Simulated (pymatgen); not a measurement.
# ZnSiAs₂ in two crystal structures

ZnSiAs₂ is shown here in two structures: tetragonal I4̄2d with a = 5.607 Å and c = 10.939 Å, and trigonal R3m with a = 4.010 Å and c = 19.481 Å; both cells were computed by DFT. Both patterns are computed, not measured: kinematic X-ray intensities for Cu Kα₁ radiation (1.5406 Å) from 5° to 60°, with the atoms at rest and neutral spherical atoms. Lines under 1 % of the strongest are left out.

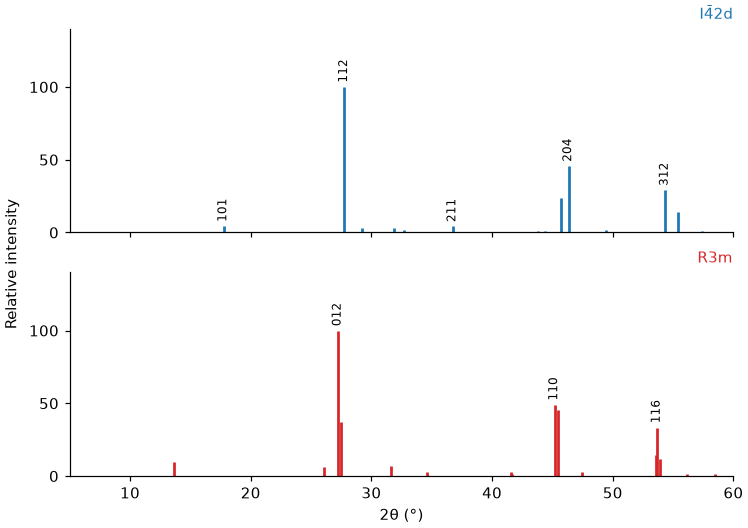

A line at 46.34° (46 %) points to I4̄2d: R3m has none within 0.6° of it. A line at 53.68° (33 %) points to R3m: I4̄2d has none within 0.6° of it. The I4̄2d form takes 21.5 Å³ an atom, the R3m form 22.6 Å³. The simulation doesn't tell which of the two is stable.

Run times and hardware (pymatgen, X-ray powder pattern, ZnSiAs2): 2 runs, 1.2 s each, on 1 thread of Arm Neoverse V2, shared host.
